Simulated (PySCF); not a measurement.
# SnI₄: electronic structure in real space

For SnI₄, the scripts below analyse its density (charges, bond critical points, surface potential), see where an electron leaves and enters and measure its response to a uniform field.

The runs use PySCF 2.14.0; levels as typed in each script, gas phase, geometry from GFN2-xTB.

### Step 1. Starting geometry

SMILES `I[Sn](I)(I)I`, 5 atoms, charge 0, spin multiplicity 1.

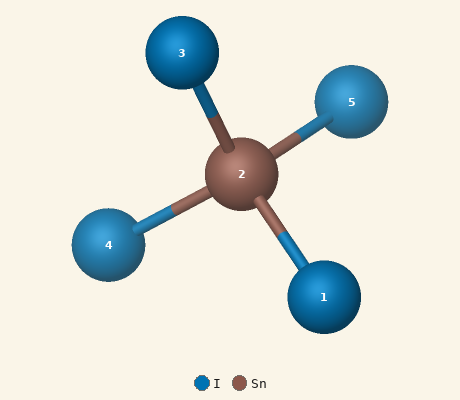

The structure; iodine blue, tin brown; atoms are numbered from 1 in the order of the file.

As a file:

```
I     1.1101   -1.9437    1.5820
Sn   -0.0004   -0.0001   -0.0003
I    -1.1099    1.9437    1.5820
I    -1.9443   -1.1096   -1.5818
I     1.9445    1.1097   -1.5819
```

### Step 2. Density, bond paths and surface potential (PBE0/def2-tzvp)

input.py reads:

```python
import numpy as np
from pyscf import gto, scf, dft
from pyscf.scf import atom_ks, atom_hf
from scipy.linalg import block_diag

def solve(mol, dm0=None, hcore=None):
    mf = (dft.UKS if mol.spin else dft.RKS)(mol, xc='pbe0')
    mf.grids.level = 3
    mf = mf.density_fit(auxbasis='def2-universal-jkfit')
    mf.conv_tol, mf.max_cycle = 1e-8, 80
    if hcore is not None:
        mf.get_hcore = lambda *args: hcore
    mf.kernel(dm0)
    if not mf.converged:
        mf = mf.newton().run(mf.mo_coeff, mf.mo_occ, max_cycle=30)
    assert mf.converged, 'SCF not converged'
    return mf

mol = gto.M(atom='''
I      1.11015    -1.94366     1.58198
Sn    -0.00039    -0.00008    -0.00029
I     -1.10994     1.94371     1.58198
I     -1.94430    -1.10963    -1.58182
I      1.94446     1.10966    -1.58186
''', basis='def2-tzvp', ecp={'I': 'def2-tzvp', 'Sn': 'def2-tzvp'}, charge=0, spin=0, verbose=4)
mf = solve(mol)
mf.analyze()
# spherically averaged free atoms, for the promolecule
atom_ks.AtomSphAverageRKS.init_guess_by_vsap = lambda self, mol=None: self.init_guess_by_minao(mol)  # core potentials
atm = atom_ks.get_atm_nrks(mol, xc='pbe0')
pro = block_diag(*[(atm[a[0]][2] * atm[a[0]][3]) @ atm[a[0]][2].T for a in mol._atom])
np.savez('result.npz', e=mf.e_tot, c=mf.mo_coeff, occ=mf.mo_occ, eps=mf.mo_energy, pro=pro, dip=mf.dip_moment(verbose=0), s2=mf.spin_square()[0])
```

Started as:

```bash
> OMP_NUM_THREADS=1 python input.py
```

Output:

```text
[ENV] PYSCF_TMPDIR <dir>
[ENV] PYSCF_MAX_MEMORY 2200
[INPUT] verbose = 4
[INPUT] num. atoms = 5
[INPUT] num. electrons = 122
[INPUT] charge = 0
[INPUT] spin (= nelec alpha-beta = 2S) = 0
[INPUT] symmetry False subgroup None
[INPUT] Mole.unit = angstrom
[INPUT] Symbol           X                Y                Z      unit          X                Y                Z       unit  Magmom
[INPUT]  1 I      1.110150000000  -1.943660000000   1.581980000000 AA    2.097879457186  -3.672985079272   2.989508934539 Bohr   0.0
[INPUT]  2 Sn    -0.000390000000  -0.000080000000  -0.000290000000 AA   -0.000736993189  -0.000151178090  -0.000548020576 Bohr   0.0
[INPUT]  3 I     -1.109940000000   1.943710000000   1.581980000000 AA   -2.097482614700   3.673079565578   2.989508934539 Bohr   0.0
[INPUT]  4 I     -1.944300000000  -1.109630000000  -1.581820000000 AA   -3.674194503992  -2.096896799601  -2.989206578360 Bohr   0.0
[INPUT]  5 I      1.944460000000   1.109660000000  -1.581860000000 AA    3.674496860172   2.096953491385  -2.989282167404 Bohr   0.0

nuclear repulsion = 868.052179283091
number of shells = 80
number of NR pGTOs = 471
number of NR cGTOs = 250
basis = def2-tzvp
ecp = {'I': 'def2-tzvp', 'Sn': 'def2-tzvp'}

******** <class 'pyscf.df.df_jk.DFRKS'> ********
method = DFRKS
initial guess = minao
damping factor = 0
level_shift factor = 0
DIIS = <class 'pyscf.scf.diis.CDIIS'>
diis_start_cycle = 1
diis_space = 8
diis_damp = 0
SCF conv_tol = 1e-08
SCF conv_tol_grad = None
SCF max_cycles = 80
direct_scf = False
XC library pyscf.dft.libxc version 7.0.0
    S. Lehtola, C. Steigemann, M. J.T. Oliveira, and M. A.L. Marques.,  SoftwareX 7, 1–5 (2018)
XC functionals = pbe0
    C. Adamo and V. Barone.,  J. Chem. Phys. 110, 6158 (1999)
    M. Ernzerhof and G. E. Scuseria.,  J. Chem. Phys. 110, 5029 (1999)
radial grids:
    Treutler-Ahlrichs [JCP 102, 346 (1995); DOI:10.1063/1.469408] (M4) radial grids

becke partition: Becke, JCP 88, 2547 (1988); DOI:10.1063/1.454033
pruning grids: <function nwchem_prune at 0xf0df957fb600>
grids dens level: 3
symmetrized grids: False
atomic radii adjust function: <function treutler_atomic_radii_adjust at 0xf0df95830540>
small_rho_cutoff = 0
Set gradient conv threshold to 0.0001
Initial guess from minao.
tot grids = 109792
******** <class 'pyscf.df.df.DF'> ********
auxbasis = def2-universal-jkfit
init E= -1196.87950420343
  HOMO = -1.82933842054884  LUMO = -1.79156200852651  gap/eV = 1.02795
cycle= 1 E= -1398.98861274277  delta_E= -202  |g|= 6.64  |ddm|= 49.4
  HOMO = 0.0223363821044296  LUMO = 0.138278709583157  gap/eV = 3.15495
cycle= 2 E= -1397.99721869282  delta_E= 0.991  |g|=  7.1  |ddm|= 17.1
  HOMO = -0.349180495095029  LUMO = -0.243988178669853  gap/eV = 2.86243
cycle= 3 E= -1404.48547116385  delta_E= -6.49  |g|= 1.99  |ddm|= 8.12
  HOMO = -0.301640292140607  LUMO = -0.131319833026513  gap/eV = 4.63466
cycle= 4 E= -1405.15816666458  delta_E= -0.673  |g|= 1.03  |ddm|= 3.19
  HOMO = -0.276995721355902  LUMO = -0.139671921089599  gap/eV = 3.73677
cycle= 5 E= -1405.38881715495  delta_E= -0.231  |g|= 0.0898  |ddm|= 1.17
  HOMO = -0.293503462479453  LUMO = -0.155485770444474  gap/eV = 3.75565
cycle= 6 E= -1405.39070061848  delta_E= -0.00188  |g|= 0.0354  |ddm|= 0.171
  HOMO = -0.292291404478468  LUMO = -0.154280411902335  gap/eV = 3.75547
cycle= 7 E= -1405.39089470712  delta_E= -0.000194  |g|= 0.00672  |ddm|= 0.0367
  HOMO = -0.291753810622953  LUMO = -0.153263208050166  gap/eV = 3.76852
cycle= 8 E= -1405.39090602398  delta_E= -1.13e-05  |g|= 0.00175  |ddm|= 0.0129
  HOMO = -0.291666202355612  LUMO = -0.153230021455116  gap/eV = 3.76704
cycle= 9 E= -1405.39090693228  delta_E= -9.08e-07  |g|= 0.000109  |ddm|= 0.0025
  HOMO = -0.291669352141468  LUMO = -0.153226434638138  gap/eV = 3.76722
cycle= 10 E= -1405.39090693392  delta_E= -1.64e-09  |g|= 5.05e-05  |ddm|= 0.000186
  HOMO = -0.291666022898662  LUMO = -0.153229386472334  gap/eV = 3.76705
Extra cycle  E= -1405.39090693318  delta_E= 7.39e-10  |g|= 7.65e-05  |ddm|= 0.000153
converged SCF energy = -1405.39090693318
**** SCF Summaries ****
Total Energy =                       -1405.390906933177121
Nuclear Repulsion Energy =             868.052179283090936
One-electron Energy =                -4181.424970092642070
Two-electron Energy =                 1907.981883876374013
Two-electron Coulomb Energy =         2015.078256185934606
DFT Exchange-Correlation Energy =     -107.096372309560607
HOMO-LUMO gap [eV] =                     3.767052753107198
**** MO energy ****
MO #1   energy= -6.91881804570492  occ= 2
MO #2   energy= -6.91875093514222  occ= 2
MO #3   energy= -6.9187194208072   occ= 2
MO #4   energy= -6.91871858883362  occ= 2
MO #5   energy= -5.22905627514009  occ= 2
MO #6   energy= -4.93228713120984  occ= 2
MO #7   energy= -4.93221980601128  occ= 2
MO #8   energy= -4.9321888939588   occ= 2
MO #9   energy= -4.93218767764979  occ= 2
MO #10  energy= -4.92255924255756  occ= 2
MO #11  energy= -4.92255799136806  occ= 2
MO #12  energy= -4.92249224666159  occ= 2
MO #13  energy= -4.92249161249475  occ= 2
MO #14  energy= -4.92246043763741  occ= 2
MO #15  energy= -4.92245997714266  occ= 2
MO #16  energy= -4.92245947511404  occ= 2
MO #17  energy= -4.92245929244395  occ= 2
MO #18  energy= -3.56095328290876  occ= 2
MO #19  energy= -3.56094940865228  occ= 2
MO #20  energy= -3.56094680800872  occ= 2
MO #21  energy= -1.95903225574125  occ= 2
MO #22  energy= -1.95896490635038  occ= 2
MO #23  energy= -1.95893434898279  occ= 2
MO #24  energy= -1.95893027596682  occ= 2
MO #25  energy= -1.95587336583982  occ= 2
MO #26  energy= -1.95586947990681  occ= 2
MO #27  energy= -1.9558070061921   occ= 2
MO #28  energy= -1.95580245119263  occ= 2
MO #29  energy= -1.95577608606043  occ= 2
MO #30  energy= -1.95577439018869  occ= 2
MO #31  energy= -1.95577071363056  occ= 2
MO #32  energy= -1.95576937290669  occ= 2
MO #33  energy= -1.94743378898589  occ= 2
MO #34  energy= -1.94743146957184  occ= 2
MO #35  energy= -1.94736779596491  occ= 2
MO #36  energy= -1.94736544406017  occ= 2
MO #37  energy= -1.9473361082913   occ= 2
MO #38  energy= -1.94733531886167  occ= 2
MO #39  energy= -1.94733326781007  occ= 2
MO #40  energy= -1.94733266494568  occ= 2
MO #41  energy= -1.12407771545644  occ= 2
MO #42  energy= -1.1240737226129   occ= 2
MO #43  energy= -1.12407203356077  occ= 2
MO #44  energy= -1.12196573382339  occ= 2
MO #45  energy= -1.12195575479662  occ= 2
MO #46  energy= -0.742359897281406 occ= 2
MO #47  energy= -0.719159946310675 occ= 2
MO #48  energy= -0.719103799495582 occ= 2
MO #49  energy= -0.719071043373991 occ= 2
MO #50  energy= -0.515465857174202 occ= 2
MO #51  energy= -0.36593627135813  occ= 2
MO #52  energy= -0.365897293905709 occ= 2
MO #53  energy= -0.365853407886473 occ= 2
MO #54  energy= -0.307955210639368 occ= 2
MO #55  energy= -0.307929649139786 occ= 2
MO #56  energy= -0.301799335972553 occ= 2
MO #57  energy= -0.301792573855754 occ= 2
MO #58  energy= -0.301785049306653 occ= 2
MO #59  energy= -0.291703220114603 occ= 2
MO #60  energy= -0.291697884603253 occ= 2
MO #61  energy= -0.291666022898662 occ= 2
MO #62  energy= -0.153229386472334 occ= 0
...
pop of  3 I 5dxy          0.46017
pop of  3 I 5dyz          0.46000
pop of  3 I 5dz^2         0.45314
pop of  3 I 5dxz          0.45967
pop of  3 I 5dx2-y2       0.00784
pop of  3 I 6dxy          0.12276
pop of  3 I 6dyz          0.12387
pop of  3 I 6dz^2         0.13201
pop of  3 I 6dxz          0.12388
pop of  3 I 6dx2-y2       0.00826
pop of  3 I 4f-3          0.00017
pop of  3 I 4f-2          0.00031
pop of  3 I 4f-1          0.00006
pop of  3 I 4f+0          0.00013
pop of  3 I 4f+1          0.00017
pop of  3 I 4f+2          0.00017
pop of  3 I 4f+3          0.00008
pop of  3 I 5f-3          0.00120
pop of  3 I 5f-2          0.00225
pop of  3 I 5f-1          0.00035
pop of  3 I 5f+0          0.00085
pop of  3 I 5f+1          0.00094
pop of  3 I 5f+2          0.00097
pop of  3 I 5f+3          0.00034
pop of  4 I 4s            1.77115
pop of  4 I 5s            1.96416
pop of  4 I 6s            0.01396
pop of  4 I 7s            0.08787
pop of  4 I 8s            0.03177
pop of  4 I 9s            0.11369
pop of  4 I 4px           0.02168
pop of  4 I 4py           0.33182
pop of  4 I 4pz           0.33438
pop of  4 I 5px           1.64657
pop of  4 I 5py           1.68968
pop of  4 I 5pz           1.68991
pop of  4 I 6px           0.33639
pop of  4 I 6py           1.42381
pop of  4 I 6pz           1.68992
pop of  4 I 7px           1.48928
pop of  4 I 7py           0.01876
pop of  4 I 7pz           0.01290
pop of  4 I 8px           0.08877
pop of  4 I 8py           0.01369
pop of  4 I 8pz           0.01083
pop of  4 I 4dxy          1.41830
pop of  4 I 4dyz          1.41788
pop of  4 I 4dz^2         1.41819
pop of  4 I 4dxz          1.41798
pop of  4 I 4dx2-y2       1.99500
pop of  4 I 5dxy          0.46018
pop of  4 I 5dyz          0.46001
pop of  4 I 5dz^2         0.45315
pop of  4 I 5dxz          0.45967
pop of  4 I 5dx2-y2       0.00783
pop of  4 I 6dxy          0.12275
pop of  4 I 6dyz          0.12386
pop of  4 I 6dz^2         0.13200
pop of  4 I 6dxz          0.12387
pop of  4 I 6dx2-y2       0.00825
pop of  4 I 4f-3          0.00017
pop of  4 I 4f-2          0.00031
pop of  4 I 4f-1          0.00006
pop of  4 I 4f+0          0.00013
pop of  4 I 4f+1          0.00017
pop of  4 I 4f+2          0.00017
pop of  4 I 4f+3          0.00008
pop of  4 I 5f-3          0.00120
pop of  4 I 5f-2          0.00224
pop of  4 I 5f-1          0.00035
pop of  4 I 5f+0          0.00085
pop of  4 I 5f+1          0.00094
pop of  4 I 5f+2          0.00097
pop of  4 I 5f+3          0.00034
 ** Mulliken atomic charges  **
charge of    0I =      0.19216
charge of    1Sn =     -0.76930
charge of    2I =      0.19235
charge of    3I =      0.19267
charge of    4I =      0.19211
Dipole moment(X, Y, Z, Debye): -0.00313, -0.00064, -0.00105
Spherically averaged atomic KS for {'Sn', 'I'}

******** <class 'pyscf.scf.atom_ks.AtomSphAverageRKS'> ********
method = AtomSphAverageRKS
initial guess = vsap
damping factor = 0
level_shift factor = 0
diis_start_cycle = 1
diis_space = 12
SCF conv_tol = 1e-09
SCF conv_tol_grad = None
SCF max_cycles = 50
direct_scf = True
direct_scf_tol = 1e-13
XC library pyscf.dft.libxc version 7.0.0
    S. Lehtola, C. Steigemann, M. J.T. Oliveira, and M. A.L. Marques.,  SoftwareX 7, 1–5 (2018)
XC functionals = pbe0
    C. Adamo and V. Barone.,  J. Chem. Phys. 110, 6158 (1999)
    M. Ernzerhof and G. E. Scuseria.,  J. Chem. Phys. 110, 5029 (1999)
radial grids:
    Treutler-Ahlrichs [JCP 102, 346 (1995); DOI:10.1063/1.469408] (M4) radial grids

becke partition: Becke, JCP 88, 2547 (1988); DOI:10.1063/1.454033
pruning grids: <function nwchem_prune at 0xf0df957fb600>
grids dens level: 3
symmetrized grids: False
atomic radii adjust function: <function treutler_atomic_radii_adjust at 0xf0df95830540>
User specified grid scheme (100, 434)
small_rho_cutoff = 0
Set gradient conv threshold to 3.16228e-05
tot grids = 22968
init E= 612.611022785192
cycle= 1 E= 571.696720703044  delta_E= -40.9  |g|=    0  |ddm|= 18.4
cycle= 2 E= 571.293087858549  delta_E= -0.404  |g|=    0  |ddm|= 7.27
cycle= 3 E= 570.419215914091  delta_E= -0.874  |g|=    0  |ddm|= 3.19
cycle= 4 E= 570.411205348415  delta_E= -0.00801  |g|=    0  |ddm|= 0.86
cycle= 5 E= 570.40160640706  delta_E= -0.0096  |g|=    0  |ddm|= 0.398
cycle= 6 E= 570.401456794172  delta_E= -0.00015  |g|=    0  |ddm|= 0.111
cycle= 7 E= 570.401276507503  delta_E= -0.00018  |g|=    0  |ddm|= 0.0543
cycle= 8 E= 570.401274028441  delta_E= -2.48e-06  |g|=    0  |ddm|= 0.0141
cycle= 9 E= 570.401271050371  delta_E= -2.98e-06  |g|=    0  |ddm|= 0.00702
cycle= 10 E= 570.401271009612  delta_E= -4.08e-08  |g|=    0  |ddm|= 0.0018
cycle= 11 E= 570.401270960671  delta_E= -4.89e-08  |g|=    0  |ddm|= 0.000899
cycle= 12 E= 570.401270960001  delta_E= -6.7e-10  |g|=    0  |ddm|= 0.000231
Extra cycle  E= 570.401270959631  delta_E= -3.7e-10  |g|=    0  |ddm|= 0.000172
Atomic HF for atom  I  converged. SCF energy = 570.401270959631

******** <class 'pyscf.scf.atom_ks.AtomSphAverageRKS'> ********
method = AtomSphAverageRKS
initial guess = vsap
damping factor = 0
level_shift factor = 0
diis_start_cycle = 1
diis_space = 12
SCF conv_tol = 1e-09
SCF conv_tol_grad = None
SCF max_cycles = 50
direct_scf = True
direct_scf_tol = 1e-13
XC library pyscf.dft.libxc version 7.0.0
    S. Lehtola, C. Steigemann, M. J.T. Oliveira, and M. A.L. Marques.,  SoftwareX 7, 1–5 (2018)
XC functionals = pbe0
    C. Adamo and V. Barone.,  J. Chem. Phys. 110, 6158 (1999)
    M. Ernzerhof and G. E. Scuseria.,  J. Chem. Phys. 110, 5029 (1999)
radial grids:
    Treutler-Ahlrichs [JCP 102, 346 (1995); DOI:10.1063/1.469408] (M4) radial grids

becke partition: Becke, JCP 88, 2547 (1988); DOI:10.1063/1.454033
pruning grids: <function nwchem_prune at 0xf0df957fb600>
grids dens level: 3
symmetrized grids: False
atomic radii adjust function: <function treutler_atomic_radii_adjust at 0xf0df95830540>
User specified grid scheme (100, 434)
small_rho_cutoff = 0
Set gradient conv threshold to 3.16228e-05
tot grids = 22968
init E= 690.611895983093
cycle= 1 E= 654.646136962803  delta_E=  -36  |g|=    0  |ddm|= 29.9
cycle= 2 E= 654.621682797011  delta_E= -0.0245  |g|=    0  |ddm|= 6.64
cycle= 3 E= 653.861706480423  delta_E= -0.76  |g|=    0  |ddm|= 2.67
cycle= 4 E= 653.861097664271  delta_E= -0.000609  |g|=    0  |ddm|= 0.357
cycle= 5 E= 653.859789844606  delta_E= -0.00131  |g|=    0  |ddm|= 0.144
cycle= 6 E= 653.859783717042  delta_E= -6.13e-06  |g|=    0  |ddm|= 0.0332
cycle= 7 E= 653.859768809605  delta_E= -1.49e-05  |g|=    0  |ddm|= 0.015
cycle= 8 E= 653.859768768116  delta_E= -4.15e-08  |g|=    0  |ddm|= 0.00277
cycle= 9 E= 653.859768664551  delta_E= -1.04e-07  |g|=    0  |ddm|= 0.00127
cycle= 10 E= 653.859768664294  delta_E= -2.57e-10  |g|=    0  |ddm|= 0.000209
Extra cycle  E= 653.859768664111  delta_E= -1.83e-10  |g|=    0  |ddm|= 0.000169
Atomic HF for atom  Sn  converged. SCF energy = 653.859768664111
```

It took 69 s on 1 thread of Arm Neoverse V1, shared host; peak memory 1.1 GiB.

The free atoms at the end serve only for the promolecule density; their printed energies are not used.

### Step 3. What the saved matrices give

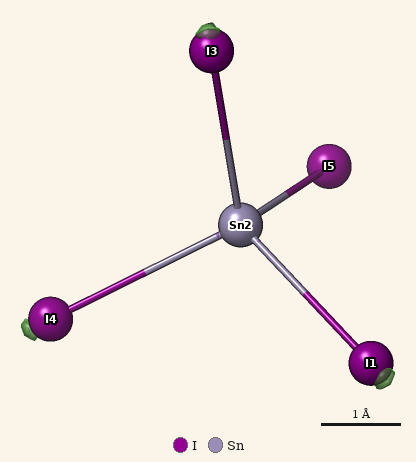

Deformation density (molecule less spherical, spin-averaged free atoms at the same positions), surfaces at ±0.15 e/Å³; purple: gain, green: loss.

How much density has each bond gained at its critical point, relative to the free atoms?

Sn2–I4, Sn2–I3, I1–Sn2 and Sn2–I5: +0.07 e/Å³ at the bond critical point (bond length 2.74 Å, Mayer order 1.0). In all, 1.2 electrons are displaced relative to the promolecule. A small or negative value marks a very polar bond or one between electron-rich atoms, whose free-atom densities already overlap strongly.

Where do the Hirshfeld charges lie?

The highest Hirshfeld charge is on Sn2 (+0.32 e), the lowest on I1, I3, I4 and I5 (−0.08 e).

```json
{"atom": "I1", "charge (e)": "−0.08"}
{"atom": "Sn2", "charge (e)": "+0.32"}
{"atom": "I3", "charge (e)": "−0.08"}
{"atom": "I4", "charge (e)": "−0.08"}
{"atom": "I5", "charge (e)": "−0.08"}
```

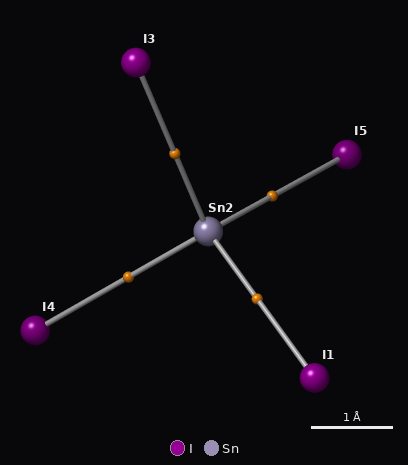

Molecular graph of the electron density (QTAIM): bond paths, bond critical points (orange), ring points (yellow, if any); weak paths are dashed.

How many critical points of each kind are there, and does the count close?

5 nuclei, 4 bond, 0 ring and 0 cage critical points: 5 − 4 + 0 − 0 = 1, as the Poincaré–Hopf relation requires.

What does the calculation give at each kind of bond critical point?

```csv
bond,length (Å),ρ (a.u.),∇²ρ (a.u.),ε,H (a.u.)
Sn2–I4 (×4),2.741,0.062,+0.03,0.00,−0.018
```

What kind of interaction is Sn2–I4?

Polar or intermediate (positive Laplacian, negative energy density H): ρ = 0.062, ∇²ρ = +0.03, H = −0.018 a.u.

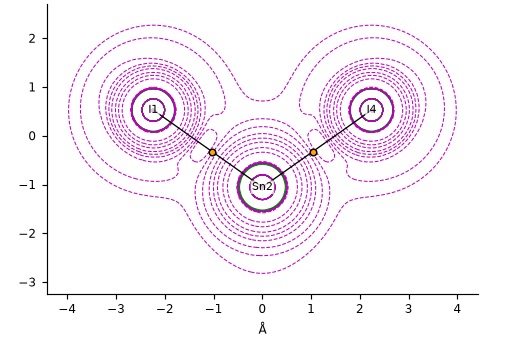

Negative Laplacian of the density (−∇²ρ) in the plane of I1, Sn2 and I4 (solid green lines positive, dashed magenta lines negative, contours at ±0.02 to ±8 a.u.), with bond paths and bond critical points (dots).

Sort the bonds in the plane by the sign of ∇²ρ at their critical points.

At none is it concentrated. Depleted (∇²ρ > 0): Sn2–I4 and I1–Sn2 (+0.03 a.u., H = −0.018).

Where along Sn2–I4 does the critical point lie?

1.26 Å from Sn2 and 1.48 Å from I4.

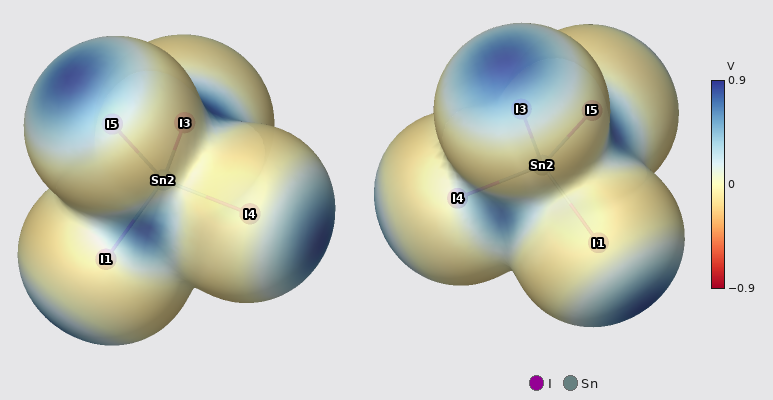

Electrostatic potential on the surface of electron density 0.001 a.u. (back view left, front view right).

Where are the extremes of the potential on the surface?

Highest: 0.84 V, 2.2 Å from I4, and at symmetry-equivalent points. Further maxima include 0.80 V, 2.4 Å from Sn2. Lowest: −0.15 V, 2.4 Å from I1, and at symmetry-equivalent points.

Does I4 carry a σ-hole?

Yes: a local maximum of +0.84 V lies on the extension of the Sn2–I4 bond.

(Continued in part 2 of 3.)
